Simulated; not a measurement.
## Tb (Fm-3m, 1 atom in the cell): heat capacity C_V against temperature, fitted and tested on a withheld row

This is not the structure that Tb takes at ambient pressure and room temperature (hexagonal, No. 194); it is a model or a phase of other conditions.

System: Tb (Fm-3m, 1 atom in the cell), 1 Tb in the cell. Cell as run: a = 3.550, b = 3.550, c = 3.550 Å, angles 60.0, 60.0, 60.0°, 1 atoms. From the study “Lattice dynamics of Tb (Fm-3m, 1 atom in the cell)”.

Method: DFT PBE, scalar-relativistic, plane waves, norm-conserving pseudopotentials, 4f in core. Settings shared by all rows: cutoff 680.285 eV, 12×12×12 k-mesh, 4×4×4 q-mesh, Methfessel-Paxton occupations, smearing width 0.15 eV. The files freeze the 4f shell of Tb into the core, so its moment is left out. The program's warnings: eigensolver not converged. Spin-orbit coupling is left out, which can matter for the heavy elements here. A phonon run warned that its eigensolver left some bands unconverged in a pass. These are harmonic frequencies at zero temperature: anharmonic shifts, linewidths and thermal expansion are left out.

Harmonic thermodynamic functions per atom, from the density of states. Interpolated from a 4×4×4 q mesh.

The table, with one value held back:

```csv
temperature (K),heat capacity C_V (J/mol-atom/K)
0,0.00
50,17.04
100,22.54
200,?
300,24.66
400,24.78
500,24.84
600,24.87
700,24.89
800,24.90
900,24.91
1000,24.92
```

Q: Fit the rows given and predict the heat capacity C_V at temperature = 200 K.

**Law.** At high temperature the harmonic heat capacity approaches 3R as C_V = 3R (1 − Θ²/20T² + b/T⁴), a parabola in 1/T², with Θ the second-moment Debye temperature. Only rows above 0.85 × 3R are used. In symbols, C_V = c0 + c1 w + c2 w², w = 10⁴/T², with heat capacity C_V in J/mol-atom/K.

**Fit.** Least squares on 9 rows gives c0 = 24.9421, c1 = -2.57 and c2 = 0.16783.

```csv
temperature (K),w,computed,fit,computed − fit
100,1,22.54,22.540,0.000
300,0.11111,24.66,24.659,0.001
400,0.0625,24.78,24.782,-0.002
500,0.04,24.84,24.840,0.000
600,0.027778,24.87,24.871,-0.001
700,0.020408,24.89,24.890,0.000
800,0.015625,24.90,24.902,-0.002
900,0.012346,24.91,24.910,0.000
1000,0.01,24.92,24.916,0.004
```

The intercept, 24.94, stands against 3R = 24.94 J/(mol K). From the linear term, Θ = √(−20 × 10⁴ c1 / c0) = 144 K.

**Prediction.** At temperature = 200 K, w = 0.25, so the law predicts 24.310 J/mol-atom/K. The computed value is 24.31 J/mol-atom/K, within one unit of its last digit of the prediction. The row lies between fitted rows, so this is an interpolation. The miss is of the size of the rounding of the printed values.

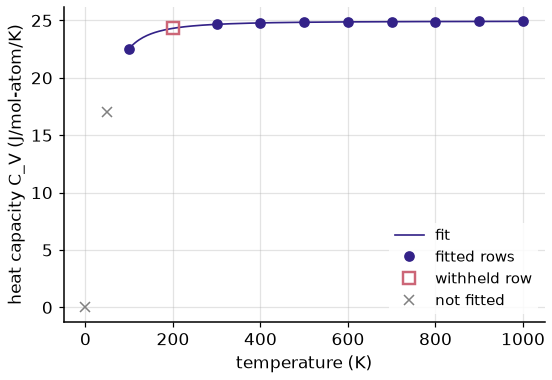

The rows, the fitted law and the withheld row.

Run time: 92 s on 8 threads of Arm Neoverse N1, shared host (DFPT phonons, PBE, Tb, 1 atom, k-mesh 12×12×12, cutoff 680.3 eV, q-mesh 4×4×4).

[Logs are printed without paths, hosts, clocks, repeated set-up lines and the standing remarks that a program may print on its own settings, such as how far it seeks lower states.]

[Hosts, paths, dates, database ids (printed as entryN), source tags and the programs' standing remarks are cut or masked in the printed files.]
